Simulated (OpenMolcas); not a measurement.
**Tm³⁺: multiconfigurational calculation**

Tm³⁺, among 8 point charges of −1 e at 2.3 Å, cube (Oh), whose field is part of the energies. Computed at this level: state-averaged CASSCF, active space 12 electrons in the shell 4f, basis ANO-RCC-VDZP, DKH2 scalar Hamiltonian, spin-orbit coupling by RASSI with atomic mean-field integrals (OpenMolcas).

Input file:
```
&GATEWAY
Coord
1

Tm 0.0 0.0 0.0
Basis=ANO-RCC-VDZP
Group=XYZ
NoMove
AngMom=0.0 0.0 0.0
AMFI
XField
4 Angstrom 0
1.327906 1.327906 1.327906 -1.000000
1.327906 1.327906 -1.327906 -1.000000
1.327906 -1.327906 1.327906 -1.000000
1.327906 -1.327906 -1.327906 -1.000000
&SEWARD
&RASSCF
FileOrb=start.orb
Symmetry=1
Spin=3
nActEl=12 0 0
Inactive=15 12
Ras2=0 7
CIRoot=21 21 1
SDav=21
CIMx=300
Iter=120 100
PrWF=0.3
OrbListing=Nothing
MaxOrb=0
>>> COPY $Project.JobIph JOB001
&RASSCF
FileOrb=start.orb
Symmetry=1
Spin=1
nActEl=12 0 0
Inactive=15 12
Ras2=0 7
CIRoot=28 28 1
SDav=28
CIMx=300
Iter=120 100
PrWF=0.3
OrbListing=Nothing
MaxOrb=0
CIOnly
>>> COPY $Project.JobIph JOB002
&RASSI
NrOfJobIphs=2 21 27
1 2 3 4 5 6 7 8 9 10 11 12 13 14 15 16 17 18 19 20 21
1 2 3 4 5 6 7 8 9 10 11 12 13 14 15 16 17 18 19 20 21 22 23 24 25 26 27
IphNames
JOB001
JOB002
EJob
SpinOrbit
DIPRint=1.0
SOCoupling=1000.0
Subsets=2
Property=9
'ANGMOM' 1 'ANGMOM' 2 'ANGMOM' 3 'MLTPL  1' 1 'MLTPL  1' 2 'MLTPL  1' 3
'AMFI' 1 'AMFI' 2 'AMFI' 3
SOProperty=3
'ANGMOM' 1 'ANGMOM' 2 'ANGMOM' 3
```

The file start.orb holds starting orbitals from an earlier step. A driver script formed the levels outside the program, from RASSI's spin-orbit matrix and the active-space energies, averaged over the components of each term or state.

Hardware: 1 thread of Arm Neoverse V1, 24 GiB of memory available, shared host.

Command:
```bash
OMP_NUM_THREADS=1 MOLCAS_MEM=2252 MOLCAS_PROJECT=a pymolcas a.inp > a.log  # once for each step of the input, in one work folder
```

The program's output (extracts):
```
--- SEWARD ---
Basis set label: TM.ANO-RCC...7S6P4D2F1G.

      Electronic valence basis set:
      ------------------
      Associated Effective Charge  69.000000 au
      Associated Actual Charge     69.000000 au
      Nuclear Model: Point charge

      Shell  nPrim  nBasis  Cartesian Spherical Contaminant
         s      25       7        X
         p      22       6        X
         d      15       4                 X
         f      11       2                 X
         g       4       1                 X
                  Relativistic Douglas-Kroll-Hess integrals:
                    - DKH order of Hamiltonian: 2
                    - DKH order of Properties : 0
                  Atomic mean-field integrals
--- RASSCF ---
Wave function specifications:
      -----------------------------

      Number of closed shell electrons          54
      Number of electrons in active shells      12
      Max number of holes in RAS1 space          0
      Max nr of electrons in RAS3 space          0
      Number of inactive orbitals               27
      Number of active orbitals                  7
      Number of secondary orbitals              34
      Spin quantum number                      1.0
      State symmetry                             1
Orbital specifications:
      -----------------------

      Symmetry species                           1   2
                                                ag  au
      Frozen orbitals                            0   0
      Inactive orbitals                         15  12
      Active orbitals                            0   7
      RAS1 orbitals                              0   0
      RAS2 orbitals                              0   7
      RAS3 orbitals                              0   0
      Secondary orbitals                        21  13
      Deleted orbitals                           0   0
      Number of basis functions                 36  32
      Number of CSFs                            21
      Number of root(s) required                21
      Iter CI   SX   CI       RASSCF       Energy    max ROT     max BLB   max BLB  Level Ln srch  Step   QN
          iter iter root      energy       change     param      element    value   shift minimum  type update
 Nr of preliminary CI iterations:   1
      Total energies have been shifted. Add               -13000.00 au
        1   1    8    0  -558.69261296    0.00E+00  -6.52E-02   14  27 2  4.34E-01*  0.02   0.00    SX    NO
        2   1    8    0  -558.71828155   -2.57E-02*  7.32E-02   16  29 2 -4.38E-01*  0.00   0.00    SX    NO
        3   1    8    0  -558.68353817    3.47E-02*  7.55E-02   14  27 2  5.06E-01*  0.02   0.00    SX    NO
        4   1    8    0  -558.68711036   -3.57E-03*  7.90E-02   16  29 2 -4.78E-01*  0.00   0.00    SX    NO
        5   1    8    0  -558.65284238    3.43E-02*  2.46E-02   16  29 2  5.51E-01*  0.04   0.48    LS   YES
        6   1    8    0  -558.82663367   -1.74E-01*  2.98E-02   14  27 2  2.17E-01*  0.00   1.66    SX   YES
        7   1    8    0  -558.83849869   -1.19E-02*  2.50E-02   16  29 2 -1.69E-01*  0.00   0.55    SX   YES
        8   1    8    0  -558.84236762   -3.87E-03*  2.27E-02   16  29 2  1.56E-01*  0.00   0.53    SX   YES
        9   1    8    0  -558.84538667   -3.02E-03*  2.11E-02   16  29 2 -1.38E-01*  0.00   0.52    SX   YES
       10   1    8    0  -558.84651699   -1.13E-03*  2.01E-02   16  29 2  1.35E-01*  0.00   0.51    SX   YES
       11   1    8    0  -558.84787362   -1.36E-03*  1.94E-02   16  29 2 -1.26E-01*  0.00   0.51    SX   YES
       12   1    8    0  -558.84826514   -3.92E-04*  1.89E-02   16  29 2  1.25E-01*  0.00   0.51    SX   YES
       13   1    8    0  -558.84904209   -7.77E-04*  1.85E-02   16  29 2 -1.19E-01*  0.00   0.51    SX   YES
       14   1    8    0  -558.84914199   -9.99E-05*  1.82E-02   16  29 2  1.20E-01*  0.00   0.50    SX   YES
       15   1    8    0  -558.84965950   -5.18E-04*  1.80E-02   16  29 2 -1.15E-01*  0.00   0.51    SX   YES
       16   1    8    0  -558.84962108    3.84E-05*  1.29E-02   16  29 2  1.17E-01*  0.00   0.50    SX   YES
       17   1    8    0  -558.85744037   -7.82E-03*  3.88E-03   16  29 2 -5.00E-02*  0.00   0.70    QN   YES
       18   1    6    0  -558.85923454   -1.79E-03*  3.05E-05   12  25 2  1.70E-04*  0.00   1.00    QN   YES
       19   1    5    0  -558.85923458   -4.02E-08*  4.59E-06   12  25 2  2.33E-05   0.00   1.14    QN   YES
       20   1    3    0  -558.85923458   -7.73E-10   2.23E-07   16  25 2 -8.87E-07   0.00   1.01    QN   YES
      Convergence after 20 iterations
       21   1    3    0  -558.85923458    1.46E-11   2.23E-07   16  25 2 -1.95E-07   0.00   1.01    QN   YES
      Natural orbitals and occupation numbers for root  1
      sym 2:   1.316617   1.316617   2.000000   1.841691   1.841691   1.841691   1.841691
      Natural orbitals and occupation numbers for root  2
      sym 2:   2.000000   1.316617   1.841691   1.316617   1.841691   1.841691   1.841691
      Natural orbitals and occupation numbers for root  3
      sym 2:   1.841691   1.316617   1.841691   1.316617   1.841691   2.000000   1.841691
::    RASSCF root number  1 Total energy: -13558.89588383
::    RASSCF root number  2 Total energy: -13558.89588383
::    RASSCF root number  3 Total energy: -13558.89588383
::    RASSCF root number  4 Total energy: -13558.89579599
::    RASSCF root number  5 Total energy: -13558.89579599
::    RASSCF root number  6 Total energy: -13558.89579599
::    RASSCF root number  7 Total energy: -13558.89497108
::    RASSCF root number  8 Total energy: -13558.89497108
::    RASSCF root number  9 Total energy: -13558.89492958
::    RASSCF root number 10 Total energy: -13558.89492958
::    RASSCF root number 11 Total energy: -13558.89492958
::    RASSCF root number 12 Total energy: -13558.85933166
::    RASSCF root number 13 Total energy: -13558.85933166
::    RASSCF root number 14 Total energy: -13558.85933166
::    RASSCF root number 15 Total energy: -13558.85923250
::    RASSCF root number 16 Total energy: -13558.85923250
::    RASSCF root number 17 Total energy: -13558.85923250
::    RASSCF root number 18 Total energy: -13558.85887724
::    RASSCF root number 19 Total energy: -13558.72652871
::    RASSCF root number 20 Total energy: -13558.72652871
::    RASSCF root number 21 Total energy: -13558.72652871
--- RASSCF ---
Wave function specifications:
      -----------------------------

      Number of closed shell electrons          54
      Number of electrons in active shells      12
      Max number of holes in RAS1 space          0
      Max nr of electrons in RAS3 space          0
      Number of inactive orbitals               27
      Number of active orbitals                  7
      Number of secondary orbitals              34
      Spin quantum number                      0.0
      State symmetry                             1
Orbital specifications:
      -----------------------

      Symmetry species                           1   2
                                                ag  au
      Frozen orbitals                            0   0
      Inactive orbitals                         15  12
      Active orbitals                            0   7
      RAS1 orbitals                              0   0
      RAS2 orbitals                              0   7
      RAS3 orbitals                              0   0
      Secondary orbitals                        21  13
      Deleted orbitals                           0   0
      Number of basis functions                 36  32
      Number of CSFs                            28
      Number of root(s) required                28
      Iter CI   SX   CI       RASSCF       Energy    max ROT     max BLB   max BLB  Level Ln srch  Step   QN
          iter iter root      energy       change     param      element    value   shift minimum  type update
 Nr of preliminary CI iterations:   1
        1   1    0    0-13558.77423958    0.00E+00   0.00E+00   18  31 2 -7.25E-03*  0.00   0.00    SX    NO
      Natural orbitals and occupation numbers for root  1
      sym 2:   1.732519   1.732519   1.971379   0.888305   1.732519   1.971379   1.971379
      Natural orbitals and occupation numbers for root  2
      sym 2:   1.756374   2.000000   1.888537   1.355089   1.355089   1.888537   1.756374
      Natural orbitals and occupation numbers for root  3
      sym 2:   2.000000   1.411898   1.851543   1.851543   1.736559   1.736559   1.411898
::    RASSCF root number  1 Total energy: -13558.85552386
::    RASSCF root number  2 Total energy: -13558.85475082
::    RASSCF root number  3 Total energy: -13558.85475082
::    RASSCF root number  4 Total energy: -13558.85475082
::    RASSCF root number  5 Total energy: -13558.85419875
::    RASSCF root number  6 Total energy: -13558.85419875
::    RASSCF root number  7 Total energy: -13558.85356996
::    RASSCF root number  8 Total energy: -13558.85356996
::    RASSCF root number  9 Total energy: -13558.85356996
::    RASSCF root number 10 Total energy: -13558.76827416
::    RASSCF root number 11 Total energy: -13558.76827416
::    RASSCF root number 12 Total energy: -13558.76827416
::    RASSCF root number 13 Total energy: -13558.76738430
::    RASSCF root number 14 Total energy: -13558.76738430
::    RASSCF root number 15 Total energy: -13558.74147371
::    RASSCF root number 16 Total energy: -13558.74133116
::    RASSCF root number 17 Total energy: -13558.74133116
::    RASSCF root number 18 Total energy: -13558.74133116
::    RASSCF root number 19 Total energy: -13558.74117564
::    RASSCF root number 20 Total energy: -13558.74117564
::    RASSCF root number 21 Total energy: -13558.74117564
::    RASSCF root number 22 Total energy: -13558.74044556
::    RASSCF root number 23 Total energy: -13558.74032615
::    RASSCF root number 24 Total energy: -13558.74032615
::    RASSCF root number 25 Total energy: -13558.74032614
::    RASSCF root number 26 Total energy: -13558.74028176
::    RASSCF root number 27 Total energy: -13558.74028176
::    RASSCF root number 28 Total energy: -13558.51925176
--- RASSI ---
SPIN-FREE ENERGIES:
  (Shifted by EMIN (a.u.) =     -13558.8958838342)

 SF State       Relative EMIN(au)   Rel lowest level(eV)    D:o, cm**(-1)      L_eff

     1             0.0000000000        0.0000000000              0.0000         5.0
     2             0.0000000000        0.0000000000              0.0000         5.0
     3             0.0000000000        0.0000000000              0.0000         5.0
     4             0.0000878442        0.0023903623             19.2796         5.0
     5             0.0000878442        0.0023903623             19.2796         5.0
     6             0.0000878442        0.0023903623             19.2796         5.0
     7             0.0009127536        0.0248372906            200.3263         5.0
     8             0.0009127536        0.0248372906            200.3263         5.0
     9             0.0009542540        0.0259665754            209.4346         5.0
    10             0.0009542540        0.0259665754            209.4346         5.0
    11             0.0009542540        0.0259665754            209.4346         5.0
    12             0.0365521694        0.9946351990           8022.2739         3.0
    13             0.0365521694        0.9946351990           8022.2739         3.0
    14             0.0365521694        0.9946351990           8022.2739         3.0
    15             0.0366513322        0.9973335566           8044.0376         3.0
    16             0.0366513322        0.9973335566           8044.0376         3.0
    17             0.0366513322        0.9973335566           8044.0376         3.0
    18             0.0370065939        1.0070007213           8122.0086         3.0
    22             0.0403599695        1.0982507191           8857.9894         4.0
    23             0.0411330181        1.1192864443           9027.6540         4.0
    24             0.0411330181        1.1192864443           9027.6540         4.0
    25             0.0411330181        1.1192864443           9027.6540         4.0
    26             0.0416850823        1.1343088751           9148.8181         4.0
    27             0.0416850823        1.1343088751           9148.8181         4.0
    28             0.0423138699        1.1514190567           9286.8210         4.0
    29             0.0423138699        1.1514190567           9286.8210         4.0
    30             0.0423138699        1.1514190567           9286.8210         4.0
    31             0.1276096707        3.4724360392          28007.0854         2.0
    32             0.1276096707        3.4724360392          28007.0854         2.0
    33             0.1276096707        3.4724360392          28007.0854         2.0
    34             0.1284995311        3.4966503721          28202.3872         2.0
    35             0.1284995311        3.4966503721          28202.3872         2.0
    36             0.1544101203        4.2017134247          33889.1042         6.0
    37             0.1545526735        4.2055924927          33920.3910         6.0
    38             0.1545526735        4.2055924927          33920.3910         6.0
    39             0.1545526735        4.2055924927          33920.3910         6.0
    40             0.1547081969        4.2098245022          33954.5245         6.0
    41             0.1547081969        4.2098245022          33954.5245         6.0
    42             0.1547081969        4.2098245022          33954.5245         6.0
    43             0.1554382696        4.2296907927          34114.7569         6.0
Eigenvalues of complex Hamiltonian:
   -----------------------------------
  (Shifted by EMIN (a.u.) =     -13558.8958838342)

 SO State       Relative EMIN(au)   Rel lowest level(eV)    D:o, cm**(-1)     J-value

     1            -0.0321069988        0.0000000000              0.0000         4.8
     2            -0.0320623532        0.0012148696              9.7986         5.8
     3            -0.0320623532        0.0012148686              9.7986         5.2
     4            -0.0320623532        0.0012148685              9.7986         3.2
     5            -0.0320394939        0.0018369041             14.8156         5.4
     6            -0.0320394939        0.0018369034             14.8156         4.2
     7            -0.0313602769        0.0203193387            163.8865         4.3
     8            -0.0313602769        0.0203193390            163.8865         5.7
     9            -0.0313602769        0.0203193391            163.8865         4.3
    10            -0.0313064999        0.0217826844            175.6892         4.9
    11            -0.0313064999        0.0217826845            175.6892         4.8
    12            -0.0313064999        0.0217826844            175.6892         4.8
    13            -0.0312043416        0.0245625534            198.1104         4.8
    14            -0.0016778201        0.8280201359           6678.4328         3.2
    15            -0.0012406750        0.8399154596           6774.3750         1.8
    16            -0.0012406750        0.8399154596           6774.3750         3.7
    17            -0.0012406750        0.8399154595           6774.3750         3.8
    18            -0.0009180517        0.8486944864           6845.1827         3.5
    19            -0.0009180517        0.8486944866           6845.1827         2.9
    20            -0.0004965931        0.8601629599           6937.6821         3.5
    21            -0.0004965931        0.8601629600           6937.6821         3.0
    22            -0.0004965931        0.8601629601           6937.6821         3.0
    23             0.0063667510        1.0469240683           8444.0121         3.5
    24             0.0063667511        1.0469240693           8444.0121         4.2
    25             0.0063667511        1.0469240692           8444.0121         4.3
    26             0.0064074943        1.0480327497           8452.9542         3.7
    27             0.0064074944        1.0480327504           8452.9542         4.6
    28             0.0064074944        1.0480327504           8452.9542         3.7
    29             0.0068920517        1.0612182283           8559.3022         4.3
    30             0.0068920517        1.0612182279           8559.3022         3.7
    31             0.0069435871        1.0626205760           8570.6129         4.2
    32             0.0069435871        1.0626205759           8570.6129         4.1
    33             0.0069435871        1.0626205758           8570.6129         3.7
    34             0.0291174018        1.6660008132          13437.2028         3.5
    35             0.0291174018        1.6660008131          13437.2028         2.8
    36             0.0292032367        1.6683365000          13456.0413         3.7
    37             0.0292032367        1.6683365001          13456.0413         1.8
    38             0.0292032367        1.6683365005          13456.0413         3.8
    39             0.0293387622        1.6720243366          13485.7858         3.2
    40             0.0295950600        1.6789985548          13542.0366         3.0
    41             0.0295950600        1.6789985549          13542.0366         3.1
Weights of the five most important spin-orbit-free states for each spin-orbit state.

 SO State  Total energy (au)           Spin-free states, spin, and weights
 -------------------------------------------------------------------------------------------------------
    1        -0.032107       1 1.0  0.3311    2 1.0  0.3311    3 1.0  0.3311   43 0.0  0.0065   17 1.0  0.0000
    2        -0.032062       5 1.0  0.2514    6 1.0  0.2484    3 1.0  0.2437    2 1.0  0.2425   46 0.0  0.0063
    3        -0.032062       4 1.0  0.2503    1 1.0  0.2419    6 1.0  0.1562    2 1.0  0.1494    3 1.0  0.0979
    4        -0.032062       4 1.0  0.2494    1 1.0  0.2443    5 1.0  0.1552    3 1.0  0.1476    6 1.0  0.0984
    5        -0.032039       5 1.0  0.3812    6 1.0  0.3803    1 1.0  0.1486    2 1.0  0.0393    3 1.0  0.0375
    6        -0.032039       4 1.0  0.5058    6 1.0  0.1311    5 1.0  0.1302    3 1.0  0.1127    2 1.0  0.1109
    7        -0.031360       7 1.0  0.4750   10 1.0  0.1516    9 1.0  0.1416    5 1.0  0.0567    6 1.0  0.0556
    8        -0.031360       8 1.0  0.3707    9 1.0  0.1520   11 1.0  0.1496    7 1.0  0.1058    5 1.0  0.0560
    9        -0.031360       8 1.0  0.3425   10 1.0  0.1501   11 1.0  0.1435    7 1.0  0.1340    4 1.0  0.0566
   10        -0.031306      11 1.0  0.2399    7 1.0  0.2032   10 1.0  0.1581    9 1.0  0.1459    8 1.0  0.0956
   11        -0.031306       9 1.0  0.2710   10 1.0  0.2216    8 1.0  0.2159    7 1.0  0.0829    2 1.0  0.0521
   12        -0.031306      11 1.0  0.2527   10 1.0  0.1641    7 1.0  0.1621    8 1.0  0.1367    9 1.0  0.1270
```

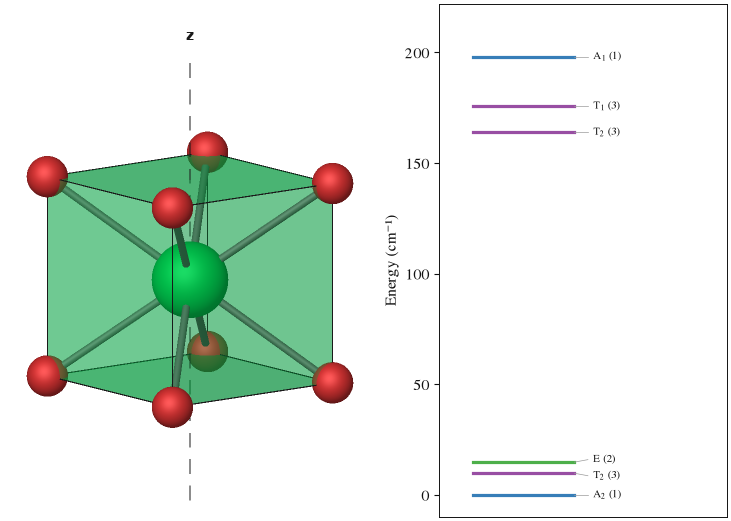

Fig. 1: Tm³⁺ (4f¹²) among 8 point charges of −1 e at 2.3 Å, arranged as: cube (Oh), with its levels. Labels give the representation in O, Td, D4 or D3 as the site allows (double group for half-integer spin) where it could be assigned and, in brackets, the degeneracy; spin-free states, where drawn, share the zero of the spin-orbit levels. The ground level is A₂, non-degenerate, 99 % from states of spin multiplicity 3 (of the 28 states of multiplicity 1, 27 enter the spin-orbit step), effective J = 6.00, with |mJ| = 2 the largest share (69 %). The next level lies at 9.8 cm⁻¹ (T₂). The lowest J multiplet spreads over 198 cm⁻¹.

Summary:

- outcome: converged
- energy of the lowest spin-free term: −13558.89588 hartree
- energy of the lowest spin-orbit level: −13558.92799 hartree
- largest spread among components of a term: 0.0 cm⁻¹
- wall time: 10 s

Remarks:

Without dynamic correlation the splittings between terms come out too large, often by 20 to 50 %. Limits: point charges have no covalency.
